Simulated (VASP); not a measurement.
# Band-edge properties of TiS2, part 3 of 3

The runs below take TiS2 at its given cell and follow the band edges through several levels. The start is a cell from a database of measured crystal structures.

VASP 6.6.1, plane waves and PAW; the level of theory is named at each step.

Still holding for the runs below: This run has no spin polarisation, although Ti can carry a moment.

So far. Step 3 (Bands on a dense mesh): Of the bands kept, 3 cross the Fermi level on this path. Step 5 (Orbitals for bands with HSE06): The run ends at a pressure of 1.01 GPa, with forces up to 0.015 eV/Å.

The database entry behind the starting cell is an old determination (1949), so it need not match the best structure at ambient conditions.

**6. Bands with HSE06**

This step: HSE06, no spin polarisation; plane waves and PAW (Ti_sv, S) (VASP 6.6.1).

A quarter of screened exact exchange corrects much of the semilocal gap error; its cost forces a coarser mesh.

Input file INCAR:

```
SYSTEM = TiS2
PREC = Accurate
ENCUT = 400
EDIFF = 1E-06
NELM = 100
ISMEAR = 0
SIGMA = 0.02
LREAL = .FALSE.
ALGO = Normal
LHFCALC = .TRUE.
AEXX = 0.25
GGA = PE
HFSCREEN = 0.2
LASPH = .TRUE.
NBANDS = 18
PRECFOCK = Fast
LORBIT = 11
LWAVE = .FALSE.
LCHARG = .FALSE.
KPAR = 4
ISIF = 2
```

Input file POSCAR:

```
TiS2
1.0
    3.4120001400      0.0000000000      0.0000000000
   -1.7060000700      2.9548787990      0.0000000000
    0.0000000000      0.0000000000      5.6950000000
Ti S
1 2
Direct
    0.0000000000      0.0000000000      0.0000000000
    0.3333333330      0.6666666670      0.2482062138
    0.6666666670      0.3333333330      0.7517937862
```

Input file KPOINTS:

```
Automatic mesh
0
Gamma
6 6 4
0 0 0
```

Input file KPOINTS_OPT:

```
Line mode
8
Line-mode
Reciprocal
  0.00000000   0.00000000   0.00000000 GAMMA
  0.50000000   0.00000000   0.00000000 M

  0.50000000   0.00000000   0.00000000 M
  0.33333333   0.33333333   0.00000000 K

  0.33333333   0.33333333   0.00000000 K
  0.00000000   0.00000000   0.00000000 GAMMA

  0.00000000   0.00000000   0.00000000 GAMMA
  0.00000000   0.00000000   0.50000000 A

  0.00000000   0.00000000   0.50000000 A
  0.50000000   0.00000000   0.50000000 L

  0.50000000   0.00000000   0.50000000 L
  0.33333333   0.33333333   0.50000000 H

  0.33333333   0.33333333   0.50000000 H
  0.00000000   0.00000000   0.50000000 A

  0.50000000   0.00000000   0.50000000 L
  0.50000000   0.00000000   0.00000000 M

  0.33333333   0.33333333   0.00000000 K
  0.33333333   0.33333333   0.50000000 H
```

Potentials, in the order of the species: Ti_sv and S (PBE family, release 64).

The WAVECAR or CHGCAR of an earlier step is read.

The run is started by

```console
$ mpirun -np 4 vasp_std
```

Log:

```text
[banner, memory and clock lines left out]
running    4 mpi-ranks, on    1 nodes
 distrk:  each k-point on    1 cores,    4 groups
 distr:  one band on    1 cores,    1 groups

 POSCAR found type information on POSCAR TiS
 POSCAR found :  2 types and       3 ions
 LDA part: xc-table for (Slater+PW92), standard interpolation
 found WAVECAR, reading the header
 POSCAR, INCAR and KPOINTS ok, starting setup
 FFT: planning ... GRIDC
 FFT: planning ... GRID_SOFT
 FFT: planning ... GRID
 reading WAVECAR
 the WAVECAR file was read successfully
 initial charge from wavefunction
 entering main loop
       N       E                     dE             d eps       ncg     rms          rms(c)
DAV:   1    -0.244384329972E+02   -0.24438E+02   -0.23084E+00   868   0.987E+00    0.325E+00
DAV:   2    -0.242370416079E+02    0.20139E+00   -0.11626E+00   886   0.119E+01    0.181E+00
DAV:   3    -0.242680597060E+02   -0.31018E-01   -0.42893E-02   914   0.251E+00    0.992E-01
DAV:   4    -0.242653240305E+02    0.27357E-02   -0.47479E-02  1102   0.181E+00    0.509E-01
DAV:   5    -0.242645750341E+02    0.74900E-03   -0.82510E-03   894   0.112E+00    0.280E-01
DAV:   6    -0.242649477154E+02   -0.37268E-03   -0.10256E-03  1116   0.219E-01    0.169E-01
DAV:   7    -0.242648820790E+02    0.65636E-04   -0.52092E-04   950   0.267E-01    0.800E-02
DAV:   8    -0.242649003540E+02   -0.18275E-04   -0.19415E-05   990   0.488E-02    0.470E-02
DAV:   9    -0.242649032757E+02   -0.29217E-05   -0.22607E-05  1208   0.382E-02    0.296E-02
DAV:  10    -0.242649049549E+02   -0.16792E-05   -0.52747E-06   938   0.288E-02    0.147E-02
DAV:  11    -0.242649061559E+02   -0.12010E-05   -0.71198E-07   538   0.785E-03    0.819E-03
DAV:  12    -0.242649066941E+02   -0.53819E-06   -0.39504E-07   484   0.743E-03
   1 F= -.24264907E+02 E0= -.24264907E+02  d E =-.400314E-90
 Start KPOINTS_OPT (optional k-point list driver)
k-point batch [1-24\72]
       N       E                     dE             ncg
DAV:   1    -0.209024817860E+04   -0.14947E+05      864
DAV:   2    -0.712954459995E+04   -0.50393E+04      946
DAV:   3    -0.766331255065E+04   -0.53377E+03     1208
DAV:   4    -0.769300094537E+04   -0.29688E+02     1084
DAV:   5    -0.769402181803E+04   -0.10209E+01     1270
DAV:   6    -0.769405228384E+04   -0.30466E-01     1282
DAV:   7    -0.769405287109E+04   -0.58725E-03     1298
DAV:   8    -0.769405288290E+04   -0.11803E-04      994
DAV:   9    -0.769405288320E+04   -0.30339E-06      700
[...]
k-point batch [49-72\72]
       N       E                     dE             ncg
DAV:   1    -0.229204213019E+04   -0.19211E+05      864
DAV:   2    -0.718663553785E+04   -0.48946E+04      888
DAV:   3    -0.771041771988E+04   -0.52378E+03     1140
DAV:   4    -0.774821533298E+04   -0.37798E+02     1160
DAV:   5    -0.774951907055E+04   -0.13037E+01     1262
DAV:   6    -0.774955322780E+04   -0.34157E-01     1242
DAV:   7    -0.774955404841E+04   -0.82061E-03     1278
DAV:   8    -0.774955406641E+04   -0.17999E-04     1064
DAV:   9    -0.774955406681E+04   -0.39355E-06      742
```

Elapsed: 13 min, on 4 MPI ranks of Intel Xeon Platinum 8559C (Emerald Rapids), shared host; peak memory 1.2 GiB; 50 min of CPU time.

OUTCAR, selected parts (step 6):

```text
   k-points           NKPTS =     24   k-points in BZ     NKDIM =    144   number of bands    NBANDS=     18

   NELECT =      24.0000    total number of electrons

  exchange ACFDT corr.  =         0.00000000  see jH, gK, PRB 81, 115126

 E-fermi :   5.4192

 k-point     1 :       0.0000    0.0000    0.0000
  band No.  band energies     occupation
    ...
      8       1.7490      2.00000
      9       1.7490      2.00000
     10       4.9775      2.00000
     11       5.1107      2.00000
     12       5.1107      2.00000
     13       6.2695      0.00000
     14       6.2695      0.00000
     15       6.8668      0.00000
     16       9.3405      0.00000
     17       9.3405      0.00000
    ...

  Total       -0.3679814     -0.3679814     -0.2666711      0.0000000      0.0000000      0.0000000
  in kB      -10.2681928    -10.2681928     -7.4412204      0.0000000      0.0000000      0.0000000
  external PRESSURE =      -9.3258687 kB  Pullay stress =       0.0000000 kB

 POSITION                                       TOTAL-FORCE (eV/Angst)
 -----------------------------------------------------------------------------------
      0.00000      0.00000      0.00000         0.000000      0.000000      0.000000
     -0.00000      1.96992      1.41353        -0.000000      0.000000     -0.373685
      1.70600      0.98496      4.28147        -0.000000      0.000000      0.373685
 -----------------------------------------------------------------------------------
    total drift:                               -0.000000     -0.000000      0.000001

  FREE ENERGIE OF THE ION-ELECTRON SYSTEM (eV)
  ---------------------------------------------------
  free  energy   TOTEN  =       -24.2649066941 eV

  energy  without entropy=      -24.2649066941  energy(sigma->0) =      -24.26490669

[... 7 parts as in an earlier step ...]

[... 9 further parts left out ...]
```

The PAW data sets were made with PBE, which is usual practice but a small mismatch for other functionals.

This step gave:

* electronic steps: 12
* free energy (TOTEN): -24.26 eV
* Fermi energy: 5.419 eV
* pressure: -0.9326 GPa
* metallic: no
* least gap on mesh and path: 0.5911 eV
* least direct gap on mesh and path: 1.159 eV
* valence top at k: 0, 0, 0
* conduction bottom at k: 0.5, 0, 0.5
* least direct gap at k: 0, 0, 0

Electronic bands along the path, in eV, zero at the valence-band top; v1 is the highest filled band, c1 the lowest empty one:

```
    point     v4     v3     v2     v1    c1    c2    c3    c4
        Γ  -3.36  -0.13   0.00   0.00  1.16  1.16  1.76  4.23
        M  -3.35  -3.20  -3.06  -1.92  0.84  2.42  2.92  4.47
        K  -4.73  -3.10  -3.10  -2.80  2.02  2.70  2.70  3.65
        Γ  -3.36  -0.13   0.00   0.00  1.16  1.16  1.76  4.23
        A  -3.32  -2.74  -0.18  -0.18  1.14  1.14  2.38  4.55
        L  -3.38  -3.30  -1.58  -1.56  0.59  2.41  2.88  4.16
        H  -4.47  -3.51  -2.65  -2.65  2.05  2.39  2.39  4.36
        A  -3.32  -2.74  -0.18  -0.18  1.14  1.14  2.38  4.55
jump to L  -3.38  -3.30  -1.58  -1.56  0.59  2.41  2.88  4.16
        M  -3.35  -3.20  -3.06  -1.92  0.84  2.42  2.92  4.47
jump to K  -4.73  -3.10  -3.10  -2.80  2.02  2.70  2.70  3.65
        H  -4.47  -3.51  -2.65  -2.65  2.05  2.39  2.39  4.36
```

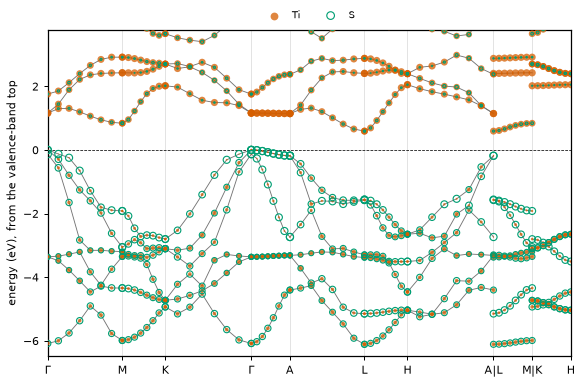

Electronic bands along the path; dots are coloured as in the legend, and their area grows with the weight.

Force by atom:

```
atom  x (eV/Å)  y (eV/Å)  z (eV/Å)   size
 Ti1     0.000     0.000     0.000  0.000
  S2     0.000     0.000    -0.374  0.374
  S3     0.000     0.000     0.374  0.374
```

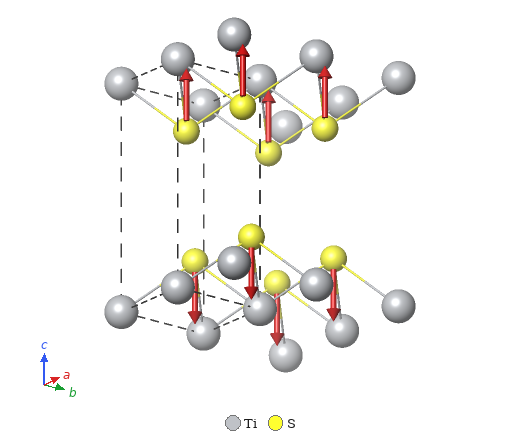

Force as arrows, the longest 0.374 eV/Å. Bonds to atoms that aren't drawn are left out. 2×2×1 cells are drawn. Some periodic images of atoms are drawn too.

**7. What came out**

```json
{
 "gap, PBE": "none",
 "gap with spin-orbit coupling": "none",
 "gap, HSE06 without spin-orbit coupling": "0.591 eV"
}
```

What this shows: At this level the bands overlap or touch. HSE06, on a coarser mesh, gives 0.59 eV, a gap that the semilocal functional misses. Masses were not obtained, since there is no gap at this level. The strain response was not obtained, since there is no gap at this level.

[Lines on the potential files, build, host, timing and source positions are cut from VASP's logs without a mark.]

[Logs are printed without paths, hosts, clocks, repeated set-up lines and the standing remarks that a program may print on its own settings, such as how far it seeks lower states.]

[Hosts, paths, dates, database ids (printed as entryN), source tags and the programs' standing remarks are cut or masked in the printed files.]

[In band tables of VASP the shares of atoms and orbitals are scaled to a sum of 1 inside the atoms' spheres.]
